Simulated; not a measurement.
# TaN (Fm-3m): phonons and vibrational spectra, part 2 of 2

Wanted: vibrations and spectra of TaN (Fm-3m); the cell is already relaxed. After the zone centre comes a 4×4×4 q mesh on a 16×16×16 k mesh.

DFT PBEsol, scalar-relativistic, plane waves, PAW; PAW set soft_1.

So far. Step 2 (Zone-centre response): Before it was imposed, the acoustic sum rule was missed by 3.9e-5 eV/Å². Small misses are needed for a sound result but don't prove that mesh and cutoff are converged. The lowest optical mode is real, 408 cm⁻¹.

## Step 3: Response at finite wavevector (continued)

The phonon density of states has structure finer than the step of the table below, so its rows give means over 50 cm⁻¹, whole bins alone (the curve runs from -265 to 615 cm⁻¹). Peaks (cm⁻¹: height): -75.0: 0.0078, 95.0: 0.0321, 135.0: 0.0175, 445.0: 0.0228, 555.0: 0.0167, 595.0: 0.0240.

Tetrahedra on a 24×24×24 mesh, mean over bins of 10 cm-1. Interpolated from a 4×4×4 q mesh. Phonon density of states against wavenumber; means over each step:

| wavenumber (cm⁻¹) | phonon density of states (1/cm⁻¹/cell) |
| --- | --- |
| -200 | 0.00157 |
| -150 | 0.00442 |
| -100 | 0.00680 |
| -50 | 0.00520 |
| 0 | 0.00349 |
| 50 | 0.00890 |
| 100 | 0.0243 |
| 150 | 0.00493 |
| 200 | 0 |
| 250 | 0 |
| 300 | 0 |
| 350 | 0 |
| 400 | 5.0e-4 |
| 450 | 0.0183 |
| 500 | 0.0137 |
| 550 | 0.0137 |

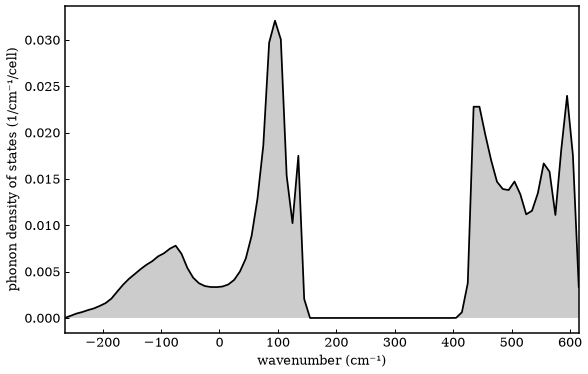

Phonon density of states against wavenumber.

The partial phonon density of states has structure finer than the step of the table below, so its rows give means over 50 cm⁻¹, whole bins alone (the curve runs from -268 to 645 cm⁻¹). Peaks (cm⁻¹: height): N 444.1: 0.0194, 553.2: 0.0163, 593.4: 0.0214; Ta -84.3: 0.00736, 93.7: 0.0307.

Phonopy on the run's constants, 21x21x21 mesh, Gaussian sigma 6.5 cm-1. Interpolated from a 4×4×4 q mesh. The partial phonon density of states by wavenumber; means over each step; values in 1/cm⁻¹/cell:

| wavenumber (cm⁻¹) | N | Ta |
| --- | --- | --- |
| -200 | 3.1e-4 | 0.00132 |
| -150 | 6.4e-4 | 0.00383 |
| -100 | 6.8e-4 | 0.00625 |
| -50 | 4.3e-4 | 0.00553 |
| 0 | 1.0e-4 | 0.00154 |
| 50 | 4.5e-4 | 0.00919 |
| 100 | 4.6e-4 | 0.0238 |
| 150 | 5.3e-5 | 0.00500 |
| 200 | 0 | 0 |
| 250 | 0 | 0 |
| 300 | 0 | 0 |
| 350 | 0 | 0 |
| 400 | 8.9e-4 | 1.1e-4 |
| 450 | 0.0159 | 0.00197 |
| 500 | 0.0129 | 7.4e-4 |
| 550 | 0.0135 | 3.2e-4 |
| 600 | 0.0136 | 8.3e-5 |

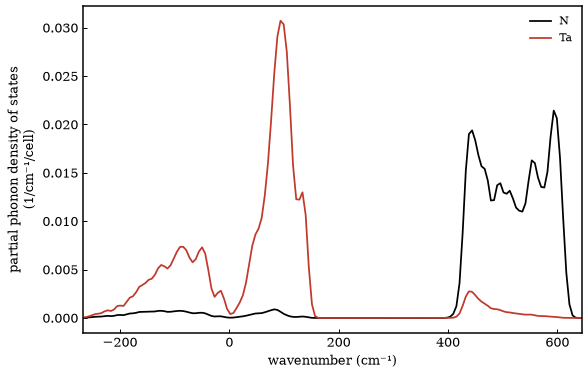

Partial phonon density of states against wavenumber.

Second derivatives of the energy by pair, one row for each kind of neighbour of each atom listed. Each entry sums the pair over the periodic images of the supercell that the q mesh stands for, and in a polar crystal it holds the long-range dipole part too. Force constants by pair, by row:

| atom | neighbour | distance (Å) | third of the trace (eV/Å²) | along the pair's line (eV/Å²) |
| --- | --- | --- | --- | --- |
| Ta1 | itself | 0 | 9.411 | – |
| Ta1 | N | 2.187 | -1.641 | -6.639 |
| Ta1 | Ta | 3.093 | 0.4762 | 0.17 |
| Ta1 | N | 3.789 | -0.0275 | -0.0508 |
| Ta1 | Ta | 4.375 | -0.1115 | 0.1347 |
| Ta1 | N | 4.891 | 0.0705 | 0.3276 |
| Ta1 | Ta | 5.358 | -0.1148 | -0.2663 |
| Ta1 | Ta | 6.187 | -0.5296 | -1.548 |
| Ta1 | N | 6.562 | 0.023 | -0.019 |
| N2 | itself | 0 | 13.3 | – |
| N2 | Ta | 2.187 | -1.641 | -6.639 |
| N2 | N | 3.093 | 0.0701 | 0.4235 |
| N2 | Ta | 3.789 | -0.0275 | -0.0508 |
| N2 | N | 4.375 | -0.6431 | -2.392 |
| N2 | Ta | 4.891 | 0.0705 | 0.3276 |
| N2 | N | 5.358 | -0.0483 | -0.0869 |
| N2 | N | 6.187 | -0.0987 | -0.2853 |
| N2 | Ta | 6.562 | 0.023 | -0.019 |

Symmetry leaves 8 wavevectors to solve. The lowest mode among them, the acoustic zeros apart, lies at q = (0, -0.5, -0.5) and is imaginary, 262.0i cm⁻¹, so the energy falls along it.

## Step 4: Another isotope

An isotope changes the mass and not the force constants, so no new electronic calculation is needed; the shifts show which modes move this element.

The same force constants with the mass of N changed from 14.007 to 15.000 u (phonopy, no LO-TO term). Both lists are sorted by frequency; levels can cross, so a row need not hold one and the same mode. Modes under 3 cm⁻¹ are left out. Isotope shifts, by row:

| q | rank | natural mass (cm⁻¹) | changed mass (cm⁻¹) |
| --- | --- | --- | --- |
| 0 0 0 | 4 | 407.6 | 394.9 |
| 0 0 0 | 5 | 407.6 | 394.9 |
| 0 0 0 | 6 | 407.6 | 394.9 |
| 0 0 0.25 | 1 | 93.19 | 93.12 |
| 0 0 0.25 | 2 | 93.19 | 93.12 |
| 0 0 0.25 | 3 | 139.5 | 139.3 |
| 0 0 0.25 | 4 | 526.1 | 509 |
| 0 0 0.25 | 5 | 533 | 515.4 |
| 0 0 0.25 | 6 | 533 | 515.4 |
| 0 0 -0.5 | 1 | 97.03 | 97.03 |
| 0 0 -0.5 | 2 | 97.03 | 97.03 |
| 0 0 -0.5 | 3 | 111.8 | 111.8 |
| 0 0 -0.5 | 4 | 510.9 | 493.7 |
| 0 0 -0.5 | 5 | 586 | 566.3 |
| 0 0 -0.5 | 6 | 586 | 566.3 |
| 0 0.25 0.25 | 1 | 64.09 | 63.92 |
| 0 0.25 0.25 | 2 | 64.09 | 63.92 |
| 0 0.25 0.25 | 3 | 141.5 | 141.5 |
| 0 0.25 0.25 | 4 | 432.9 | 419.5 |
| 0 0.25 0.25 | 5 | 432.9 | 419.5 |
| 0 0.25 0.25 | 6 | 617 | 596.2 |

A mode of this element alone would shift by -3.37 %. The highest zone-centre frequency without the field goes from 407.6 to 394.9 cm⁻¹ (-3.1 %). The product of the frequency ratios over all optical modes at Γ is 0.909; the product rule, (m/m′)^(3k/2) (M′/M)^(3/2) with k = 1 such atoms and M the mass of the cell, gives 0.909.

## Step 5: Summary of results

- space group (within 0.01 Å): Fm-3m
- volume per atom: 10.5 Å³
- electronic character: no gap on this mesh
- highest optical mode at the zone centre (no LO-TO term): 408 cm⁻¹
- lowest optical zone-centre mode: 408 cm⁻¹
- lowest mode on the q mesh (acoustic modes at Γ apart): -262 cm⁻¹
- highest frequency on the path or at a solved wavevector: 617 cm⁻¹
- imaginary modes on the 4×4×4 q mesh: yes

**Reading.** Modes are clearly imaginary (beyond 10i cm⁻¹) at 4 of the 8 irreducible wavevectors, most at q = (0, -0.5, -0.5) (262.0i cm⁻¹), so this structure is not a minimum of the energy. The optical modes at Γ form one degenerate level at 408 cm⁻¹. The highest mode in this list at Γ, 407.6 cm⁻¹, is mostly motion of N (93 % of the kinetic energy). With no gap, or one that is small against the smearing, the frequencies hang on the k mesh and the smearing, most of all near Kohn anomalies. Spin-orbit coupling is left out, which can matter for the heavy elements here. The PAW files were made for PBE and serve the other functionals too. These are harmonic frequencies at zero temperature: anharmonic shifts, linewidths and thermal expansion are left out.

The run (DFPT phonons, PBEsol, TaN, 2 atoms, k-mesh 16×16×16, cutoff 420 eV, q-mesh 4×4×4) took 4.2 min on 4 threads of Arm Neoverse V1, shared host.

[Hosts, paths, dates, database ids (printed as entryN), source tags and the programs' standing remarks are cut or masked in the printed files.]
